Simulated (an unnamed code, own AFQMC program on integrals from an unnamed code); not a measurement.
# CuB (singlet): AFQMC on the coupled-cluster ladder at distance Cu1–B2 = 2.703 Å, def2-SVP

Aim: compute CuB (singlet) with auxiliary-field quantum Monte Carlo on the same integrals as coupled cluster, and set the energies side by side.

Program: unnamed code, Gaussian basis, and an in-house AFQMC program on its integrals; all values are calculated. Level of theory: def2-SVP, frozen cores. These are calculated values, not measurements.

Plan: PBE (unrestricted); r2SCAN (unrestricted); PBE0 (unrestricted); B3LYP (unrestricted); wB97M-V (unrestricted); B2PLYP (unrestricted); CCSD(T) on RHF; Phaseless AFQMC, CISD trial on RHF; Phaseless AFQMC, single-determinant trial on RHF; UHF; CCSD(T) on UHF; Phaseless AFQMC, CISD trial on UHF; Phaseless AFQMC, single-determinant trial on UHF.

7 further runs of the same task are left out: 7 that didn't finish. Runs told in other sessions of the task aren't counted.

### 1 What is computed

The geometry derives from a PBE0/def2-TZVP stationary point (not a proven minimum). One bond is set to the value named and the two fragments are kept rigid.

2 atoms, charge 0, spin multiplicity 1.

Atoms are counted from 1 here; the program's logs count them from 0.

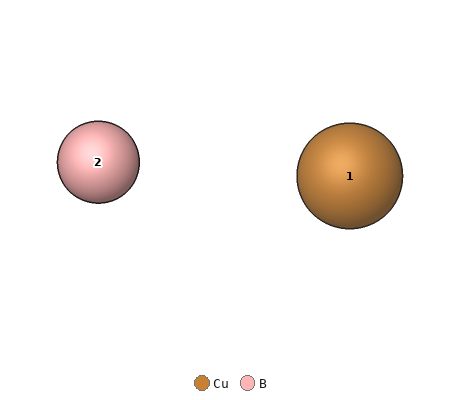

The geometry (copper orange, boron pink); atoms are numbered from 1 in the order of the file.

### 2 PBE (unrestricted)

Input file in.yaml:

```yaml
crystal:
  periodic: [false, false, false]
  atoms:
    - {symbol: Cu, position_ang: [0.000000, 0.000000, 0.000000]}
    - {symbol: B, position_ang: [0.000000, 0.000000, 2.703000]}
basis:
  gaussian: {orbitals: def2-SVP}
magnetization: {spin_polarized: true, initial_magnetization: 0}
hamiltonian: {xc: {name: PBE}}
output: {orbitals: {seedname: orbitals}}
```

Started as:

```console
$ dft run in.yaml --threads 1 --pin off --events-out ev --progress --plain --max-ram 1382MiB
```

Log:

```text
Functional definition: PBE
  name "PBE"
  cite "Perdew, Burke & Ernzerhof, Phys. Rev. Lett. 77, 3865 (1996) doi:10.1103/PhysRevLett.77.3865"
  parent pbe
  parameter kappa = 0.804
  parameter beta = 0.06672455060314922
  exchange = pbe_x(kappa = kappa, mu = beta*pi^2/3)
  correlation = pbe_c(beta = beta)
538 factors; their error is unknown
mean field evaluation 1: about -45292.9202 eV, gradient 3.3e1 eV
mean field evaluation 2: about -44373.8244 eV, gradient 1.7e2 eV
mean field evaluation 4: about -45032.5367 eV, gradient 1.6e2 eV
mean field evaluation 8: about -45293.0414 eV, gradient 2.0e1 eV
mean field evaluation 16: about -45296.6725 eV, gradient 8.6e-6 eV
mean field evaluation 32: about -45296.6730 eV, gradient 4.9e-5 eV
mean field evaluation 64: about -45293.4447 eV, gradient 1.1e-3 eV
mean field evaluation 96: about -45295.9212 eV, gradient 8.8e-1 eV
mean field evaluation 128: about -45271.7846 eV, gradient 6.1e1 eV
mean field evaluation 160: about -45293.1282 eV, gradient 1.1e1 eV
mean field -45296.67299014 eV, -1664.6220292000 hartree, gradient 8.3e-6 eV, S^2 0.043622; 15 other end points of the search recorded, 0 dependent functions left out
reference -45296.67302707 eV, -1664.6220305570 hartree; 17, 17 occupied and 28, 28 virtual orbitals, 538 factors
Total energy: -45296.67302707 eV, -1664.6220305570 hartree
```

It took 8.5 s on 1 thread of Intel Xeon Platinum 8488C (Sapphire Rapids), shared host.

From the report: ⟨S²⟩ of the determinant 0.044 (pure singlet: 0.00).

### 3 r2SCAN (unrestricted)

Edit in.yaml of step 2 so:

```diff
@@ -8,3 +8,2 @@
 magnetization: {spin_polarized: true, initial_magnetization: 0}
-hamiltonian: {xc: {name: PBE}}
-output: {orbitals: {seedname: orbitals}}
+hamiltonian: {xc: {name: r2SCAN}}
```

Same command.

Log:

```text
Functional definition: r2SCAN
  name "r2SCAN"
  cite "Furness, Kaplan, Ning, Perdew & Sun, J. Phys. Chem. Lett. 11, 8208 (2020) doi:10.1021/acs.jpclett.0c02405"
  cite "Furness, Kaplan, Ning, Perdew & Sun, J. Phys. Chem. Lett. 11, 9248 (2020) doi:10.1021/acs.jpclett.0c03077"
  parent r2scan
  parameter k0 = 0.174
  parameter k1 = 0.065
  parameter a1 = 4.9479
  exchange = r2scan_x(k0 = k0, k1 = k1, a1 = a1)
  correlation = r2scan_c
538 factors; their error is unknown
mean field evaluation 1: about -45298.4592 eV, gradient 3.6e1 eV
mean field evaluation 2: about -44362.6400 eV, gradient 1.9e2 eV
mean field evaluation 4: about -45170.6390 eV, gradient 1.9e2 eV
mean field evaluation 8: about -45302.7864 eV, gradient 6.8e0 eV
mean field evaluation 16: about -45303.3056 eV, gradient 2.2e-5 eV
mean field evaluation 32: about -45303.3065 eV, gradient 7.9e-2 eV
mean field evaluation 64: about -45301.0828 eV, gradient 1.4e1 eV
mean field evaluation 96: about -45302.8048 eV, gradient 1.5e-1 eV
mean field evaluation 128: about -45291.4022 eV, gradient 4.6e1 eV
mean field evaluation 160: about -45300.7456 eV, gradient 9.6e0 eV
mean field evaluation 192: about -45302.9384 eV, gradient 1.6e0 eV
mean field -45303.34874409 eV, -1664.8673586325 hartree, gradient 1.3e-5 eV, S^2 0.341606; 17 other end points of the search recorded, 0 dependent functions left out
reference -45303.34876313 eV, -1664.8673593324 hartree; 17, 17 occupied and 28, 28 virtual orbitals, 538 factors
Total energy: -45303.34876313 eV, -1664.8673593324 hartree
```

Run time: 19 s. Hardware: 1 thread of Intel Xeon Platinum 8488C (Sapphire Rapids), shared host.

From the report: ⟨S²⟩ of the determinant 0.342 (pure singlet: 0.00).

### 4 PBE0 (unrestricted)

Edit in.yaml of step 3 so:

```diff
@@ -8,2 +8,3 @@
 magnetization: {spin_polarized: true, initial_magnetization: 0}
-hamiltonian: {xc: {name: r2SCAN}}
+hamiltonian: {xc: {name: PBE0}}
+output: {orbitals: {seedname: orbitals}}
```

Launched as before.

Log:

```text
Functional definition: PBE0
  name "PBE0"
  cite "Adamo & Barone, J. Chem. Phys. 110, 6158 (1999) doi:10.1063/1.478522"
  cite "Perdew, Burke & Ernzerhof, Phys. Rev. Lett. 77, 3865 (1996) doi:10.1103/PhysRevLett.77.3865"
  parent pbe
  parameter a = 0.25
  parameter kappa = 0.804
  parameter beta = 0.06672455060314922
  exchange = (1 - a)*pbe_x(kappa = kappa, mu = beta*pi^2/3) + a*exact_x
  correlation = pbe_c(beta = beta)
490 factors; integrals over basis functions are off by at most 9.8e-4 eV
mean field evaluation 1: about -45290.7571 eV, gradient 3.7e1 eV
mean field evaluation 2: about -44267.6560 eV, gradient 2.4e2 eV
mean field evaluation 4: about -45296.1275 eV, gradient 1.2e1 eV
mean field evaluation 8: about -45296.6622 eV, gradient 3.7e-1 eV
mean field evaluation 16: about -45296.6628 eV, gradient 1.2e-5 eV
mean field evaluation 32: about -45290.7571 eV, gradient 3.7e1 eV
mean field -45296.69853008 eV, -1664.6229677753 hartree, gradient 9.0e-6 eV, S^2 0.312509; 6 other end points of the search recorded, 0 dependent functions left out
reference -45296.69855804 eV, -1664.6229688028 hartree; 17, 17 occupied and 28, 28 virtual orbitals, 490 factors
Total energy: -45296.69855804 eV, -1664.6229688028 hartree
```

It took 3.9 s on 1 thread of Intel Xeon Platinum 8488C (Sapphire Rapids), shared host.

From the report: ⟨S²⟩ of the determinant 0.313 (pure singlet: 0.00).

### 5 B3LYP (unrestricted)

Edit in.yaml of step 4 so:

```diff
@@ -8,3 +8,2 @@
 magnetization: {spin_polarized: true, initial_magnetization: 0}
-hamiltonian: {xc: {name: PBE0}}
-output: {orbitals: {seedname: orbitals}}
+hamiltonian: {xc: {name: B3LYP}}
```

The command is unchanged.

Log:

```text
Functional definition: B3LYP
  name "B3LYP"
  cite "Stephens, Devlin, Chabalowski & Frisch, J. Phys. Chem. 98, 11623 (1994) doi:10.1021/j100096a001"
  cite "Becke, Phys. Rev. A 38, 3098 (1988) doi:10.1103/PhysRevA.38.3098"
  cite "Lee, Yang & Parr, Phys. Rev. B 37, 785 (1988) doi:10.1103/PhysRevB.37.785"
  cite "Vosko, Wilk & Nusair, Can. J. Phys. 58, 1200 (1980) doi:10.1139/p80-159"
  parameter a0 = 0.2
  parameter ax = 0.72
  parameter ac = 0.81
  exchange = (1 - a0 - ax)*slater_x + ax*b88_x + a0*exact_x
  correlation = (1 - ac)*vwn_rpa_c + ac*lyp_c
490 factors; integrals over basis functions are off by at most 9.8e-4 eV
mean field evaluation 1: about -45300.5195 eV, gradient 3.6e1 eV
mean field evaluation 2: about -44253.3108 eV, gradient 2.0e2 eV
mean field evaluation 4: about -45305.8211 eV, gradient 3.7e0 eV
mean field evaluation 8: about -45305.9546 eV, gradient 3.5e-1 eV
mean field evaluation 16: about -45305.9560 eV, gradient 6.1e-5 eV
mean field evaluation 32: about -45305.9449 eV, gradient 2.2e-1 eV
mean field -45305.96339442 eV, -1664.9634452598 hartree, gradient 1.0e-5 eV, S^2 0.153464; 5 other end points of the search recorded, 0 dependent functions left out
reference -45305.96359196 eV, -1664.9634525194 hartree; 17, 17 occupied and 28, 28 virtual orbitals, 490 factors
Total energy: -45305.96359196 eV, -1664.9634525194 hartree
```

It took 3.4 s on 1 thread of Intel Xeon Platinum 8488C (Sapphire Rapids), shared host.

From the report: ⟨S²⟩ of the determinant 0.153 (pure singlet: 0.00).

### 6 wB97M-V (unrestricted)

Edit in.yaml of step 5 so:

```diff
@@ -8,2 +8,3 @@
 magnetization: {spin_polarized: true, initial_magnetization: 0}
-hamiltonian: {xc: {name: B3LYP}}
+hamiltonian: {xc: {name: wB97M-V}}
+output: {orbitals: {seedname: orbitals}}
```

Same command.

Log:

```text
Functional definition: wB97M-V
  name "wB97M-V"
  cite "Mardirossian & Head-Gordon, J. Chem. Phys. 144, 214110 (2016) doi:10.1063/1.4952647"
  cite "Becke, J. Chem. Phys. 107, 8554 (1997) doi:10.1063/1.475007"
  cite "Vydrov & Van Voorhis, J. Chem. Phys. 133, 244103 (2010) doi:10.1063/1.3521275"
  # Of w^i u^j: cxij and so on, Table III.
  parameter omega = 0.3/bohr
  parameter cx = 0.15
  parameter cx01 = 1.007
  parameter cx10 = 0.259
  parameter css00 = 0.443
  parameter css04 = -1.437
  parameter css10 = -4.535
  parameter css20 = -3.390
  parameter css43 = 4.278
  parameter cos00 = 1.000
  parameter cos10 = 1.358
  parameter cos20 = 2.924
  parameter cos21 = -8.812
  parameter cos60 = -1.390
  parameter cos61 = 9.142
  parameter b = 6.0
  parameter c = 0.01
  gx(w, u) = 1 - cx + cx01*u + cx10*w
  gss(w, u) = css00 + css04*u^4 + css10*w + css20*w^2 + css43*w^4*u^3
  gos(w, u) = cos00 + cos10*w + (cos20 + cos21*u)*w^2 + (cos60 + cos61*u)*w^6
  exchange = spin_sum(e_x_unif_sr(omega)*gx(b97_w, b97_u_x)) + cx*exact_x_sr(omega) + exact_x_lr(omega)
  correlation = spin_sum(e_c_pw_mod_same_spin*gss(b97_w, b97_u_same))
      + integral(e_c_pw_mod_opposite_spin*gos(b97_w_opposite, b97_u_opposite)) + vv10(b, c)
490 factors; integrals over basis functions are off by at most 9.8e-4 eV
100 factors; integrals over basis functions are off by at most 1.2e-4 eV
mean field evaluation 1: about -45294.0407 eV, gradient 3.8e1 eV
mean field evaluation 2: about -44823.8831 eV, gradient 2.7e2 eV
mean field evaluation 4: about -45301.4136 eV, gradient 4.3e0 eV
mean field evaluation 8: about -45301.5949 eV, gradient 2.1e-1 eV
mean field evaluation 16: about -45301.5961 eV, gradient 3.9e-4 eV
mean field evaluation 32: about -45301.5744 eV, gradient 4.1e-1 eV
mean field -45301.59610184 eV, -1664.8029502180 hartree, gradient 9.3e-6 eV, S^2 0.000000; 2 other end points of the search recorded, 0 dependent functions left out
reference -45301.59614578 eV, -1664.8029518328 hartree; 17, 17 occupied and 28, 28 virtual orbitals, 490 factors
Total energy: -45301.59614578 eV, -1664.8029518328 hartree
```

Wall time 6.5 s (1 thread of Intel Xeon Platinum 8488C (Sapphire Rapids), shared host).

From the report: ⟨S²⟩ of the determinant 0.000 (pure singlet: 0.00).

### 7 B2PLYP (unrestricted)

Edit in.yaml of step 6 so:

```diff
@@ -8,3 +8,3 @@
 magnetization: {spin_polarized: true, initial_magnetization: 0}
-hamiltonian: {xc: {name: wB97M-V}}
-output: {orbitals: {seedname: orbitals}}
+hamiltonian: {xc: {name: B2PLYP}}
+correlation: {electrons: outside_noble_gas}
```

Same command.

Log:

```text
Functional definition: B2PLYP
  name "B2PLYP"
  cite "Grimme, J. Chem. Phys. 124, 034108 (2006) doi:10.1063/1.2148954"
  cite "Becke, Phys. Rev. A 38, 3098 (1988) doi:10.1103/PhysRevA.38.3098"
  cite "Lee, Yang & Parr, Phys. Rev. B 37, 785 (1988) doi:10.1103/PhysRevB.37.785"
  parameter a = 0.53
  parameter c = 0.27
  exchange = (1 - a)*b88_x + a*exact_x
  correlation = (1 - c)*lyp_c + c*(mp2_os + mp2_ss)
490 factors; integrals over basis functions are off by at most 9.8e-4 eV
mean field evaluation 1: about -45284.1220 eV, gradient 3.8e1 eV
mean field evaluation 2: about -45284.1296 eV, gradient 3.8e1 eV
mean field evaluation 4: about -45290.5226 eV, gradient 8.0e0 eV
mean field evaluation 8: about -45291.1871 eV, gradient 6.3e-1 eV
mean field evaluation 16: about -45291.1946 eV, gradient 6.3e-4 eV
mean field evaluation 32: about -45291.2310 eV, gradient 4.8e-1 eV
mean field evaluation 64: about -45291.2912 eV, gradient 1.1e-1 eV
mean field evaluation 96: about -45291.2813 eV, gradient 2.0e-6 eV
mean field evaluation 128: about -45291.2813 eV, gradient 8.2e-4 eV
mean field evaluation 160: about -45291.2813 eV, gradient 2.7e-6 eV
mean field evaluation 192: about -45291.2918 eV, gradient 1.1e-1 eV
mean field evaluation 224: about -45154.7394 eV, gradient 1.1e2 eV
mean field -45291.29212905 eV, -1664.4242862021 hartree, gradient 1.7e-6 eV, S^2 0.510628; 17 other end points of the search recorded, 0 dependent functions left out
10 core orbitals not correlated: weight in the atoms' cores, before any rotation towards them, 1.000 or more for the frozen orbitals, at most 0.000 for the correlated occupied ones
reference -45291.29225379 eV, -1664.4242907862 hartree; 7, 7 occupied and 28, 28 virtual orbitals, 490 factors
second order -11.44280030 eV of doubles, -0.00000000 eV of singles
Total energy: -45294.38180987 eV, -1664.5378298780 hartree
```

Run time: 11 s. Hardware: 1 thread of Intel Xeon Platinum 8488C (Sapphire Rapids), shared host.

From the report: ⟨S²⟩ of the determinant 0.511 (pure singlet: 0.00). The determinant of B2PLYP (⟨S²⟩ 0.51) is far from a pure spin state, so its energy mixes those of several spin states; that is harmless only where they are near-degenerate.

### 8 CCSD(T) on RHF

Input file in.yaml:

```yaml
crystal:
  periodic: [false, false, false]
  atoms:
    - {symbol: Cu, position_ang: [0.000000, 0.000000, 0.000000]}
    - {symbol: B, position_ang: [0.000000, 0.000000, 2.703000]}
basis:
  gaussian: {orbitals: def2-SVP}
magnetization: {spin_polarized: false}
correlation: {method: ccsd_t, electrons: outside_noble_gas, hamiltonian_folder: ham}
```

The command is unchanged.

Log:

```text
Functional definition: HF
  name "HF"
  cite "Fock, Z. Phys. 61, 126 (1930) doi:10.1007/BF01340294"
  parent pbe
  exchange = exact_x
  correlation = 0
490 factors; integrals over basis functions are off by at most 9.8e-4 eV
mean field evaluation 1: about -45249.4706 eV, gradient 5.4e1 eV
mean field evaluation 2: about -45249.4845 eV, gradient 5.4e1 eV
mean field evaluation 4: about -45256.3627 eV, gradient 8.4e0 eV
mean field evaluation 8: about -45257.4206 eV, gradient 7.0e-1 eV
mean field evaluation 16: about -45257.4432 eV, gradient 2.4e-6 eV
mean field evaluation 32: about -45254.6528 eV, gradient 5.2e0 eV
mean field evaluation 64: about -45254.5367 eV, gradient 2.4e-4 eV
mean field -45257.44316835 eV, -1663.1803598403 hartree, gradient 2.7e-6 eV, S^2 0.000000; 2 other end points of the search recorded, 0 dependent functions left out; unrestricted orbitals would lower it
determinant -45257.44316835 eV, -1663.1803598403 hartree, with singles and doubles -45266.96099891 eV, -1663.5301336619 hartree
determinant -45254.53672008 eV, -1663.0735498362 hartree, with singles and doubles -45263.35834385 eV, -1663.3977385303 hartree
10 core orbitals not correlated: weight in the atoms' cores, before any rotation towards them, 1.000 or more for the frozen orbitals, at most 0.000 for the correlated occupied ones
reference -45257.44316835 eV, -1663.1803598403 hartree; 7, 7 occupied and 28, 28 virtual orbitals, 490 factors
second order -9.60471811 eV of doubles, -0.00000000 eV of singles
cycle   1  -9.52187136 eV  change   -4.0e-3 eV  update   7.0e-3
cycle   2  -9.52234208 eV  change   -4.7e-4 eV  update   4.3e-3
cycle   3  -9.51981463 eV  change    2.5e-3 eV  update   4.5e-3
cycle   4  -9.52229665 eV  change   -2.5e-3 eV  update   1.8e-3
cycle   5  -9.52575299 eV  change   -3.5e-3 eV  update   1.0e-3
cycle   6  -9.52581705 eV  change   -6.4e-5 eV  update   5.5e-4
cycle   7  -9.52568321 eV  change    1.3e-4 eV  update   2.8e-4
cycle   8  -9.52562462 eV  change    5.9e-5 eV  update   1.7e-4
cycle   9  -9.52543394 eV  change    1.9e-4 eV  update   9.3e-5
cycle  10  -9.52535091 eV  change    8.3e-5 eV  update   4.1e-5
cycle  11  -9.52537395 eV  change   -2.3e-5 eV  update   3.0e-5
cycle  12  -9.52538567 eV  change   -1.2e-5 eV  update   9.2e-6
cycle  13  -9.52539445 eV  change   -8.8e-6 eV  update   5.3e-6
perturbative correction -0.48273864 eV, -0.0177403177 hartree
Total energy: -45267.45130144 eV, -1663.5481519476 hartree
```

Run time: 0.9 s. Hardware: 1 thread of Intel Xeon Platinum 8488C (Sapphire Rapids), shared host.

From the report: correlation -10.0081 eV; T1 0.037; largest double amplitude 0.21.

This run also writes the integrals to the folder ham.

### 9 Phaseless AFQMC, CISD trial on RHF

It reads the integrals that the CCSD(T) run on this determinant wrote.

Started as:

```console
$ afqmc ham --method phaseless --trial cisd --walkers 60 --populations 1 --least-time 40 --time-step 0.005 --steps-per-block 50 --equilibration-blocks 40 --max-blocks 300 --target-error 0.0009 --factor-cut 1e-05 --seed 6573 --release-times 0.24,0.6,1.2,1.8,2.6 --release-step 0.04 --release-every 4 --taylor-order 6
```

Log:

```text
orbitals 35  electrons 7 7  factors 277 of 490
reference energy -1663.18035984 Eh
CCSD correlation -0.35005174 Eh in 19 cycles, weight of the determinant in the CISD state 0.8015
energy of the start -1663.530412 Eh
 block  time / (1/Eh)  mean weight  energy / Eh
     1     0.250  0.9995  -1663.529220
     2     0.500  0.9985  -1663.530683
     3     0.750  1.0001  -1663.540694
     4     1.000  0.9988  -1663.540695
     5     1.250  1.0023  -1663.533154
     6     1.500  0.9961  -1663.540021
     7     1.750  1.0000  -1663.533507
     8     2.000  1.0022  -1663.538382
     9     2.250  0.9996  -1663.537964
    10     2.500  1.0002  -1663.537335
    17     4.250  1.0006  -1663.553386
    25     6.250  1.0023  -1663.564688
    33     8.250  1.0006  -1663.534668
    41    10.250  1.0031  -1663.551884
    49    12.250  1.0003  -1663.543230
    57    14.250  1.0007  -1663.541611
    65    16.250  0.9973  -1663.522941
    73    18.250  1.0051  -1663.539544
    81    20.250  1.0021  -1663.564975
    89    22.250  1.0014  -1663.572806
    97    24.250  1.0045  -1663.568136
   105    26.250  1.0000  -1663.538914
   113    28.250  1.0021  -1663.549426
   121    30.250  1.0004  -1663.532625
   129    32.250  0.9964  -1663.525555
   137    34.250  0.9979  -1663.490110
   145    36.250  1.0037  -1663.528227
   153    38.250  0.9978  -1663.560674
   161    40.250  0.9997  -1663.588649
   169    42.250  1.0028  -1663.537002
   177    44.250  1.0038  -1663.584732
   185    46.250  1.0036  -1663.579507
   193    48.250  1.0012  -1663.530433
   201    50.250  1.0000  -1663.564096
   209    52.250  1.0011  -1663.537668
   217    54.250  1.0002  -1663.519774
   225    56.250  1.0012  -1663.527792
   233    58.250  1.0004  -1663.564829
   241    60.250  1.0002  -1663.528373
   249    62.250  0.9961  -1663.562916
   257    64.250  1.0012  -1663.578688
   265    66.250  0.9971  -1663.508435
   273    68.250  1.0008  -1663.549620
   281    70.250  0.9993  -1663.550172
   289    72.250  1.0018  -1663.605472
   297    74.250  1.0011  -1663.532449
   305    76.250  0.9993  -1663.576366
   313    78.250  1.0017  -1663.530198
   321    80.250  0.9991  -1663.553016
   329    82.250  0.9986  -1663.556508
   337    84.250  1.0050  -1663.541618
blocks merged  error / Eh  count
     1  0.001016  300
     2  0.001214  150
     4  0.001344  75
     8  0.001514  37
    16  0.001859  18
    32  0.001992  9
released: time / (1/Eh)  energy / Eh  error  mean overlap
  0.24  -1663.544438  0.002251  0.9938
  0.60  -1663.549476  0.002809  0.9757
  1.20  -1663.543262  0.006206  1.0140
  1.80  -1663.541950  0.010507  1.0298
  2.60  -1663.522532  0.021282  1.0815
energy -1663.544942 +/- 0.001859 Eh
```

Energy -45267.3640 ± 0.0506 eV. Caveats: constraint bias not in the error; error above the target.

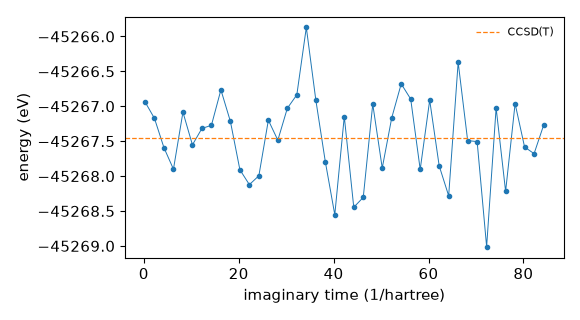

Block energies along the walk.

(Continued in part 2 of 2.)
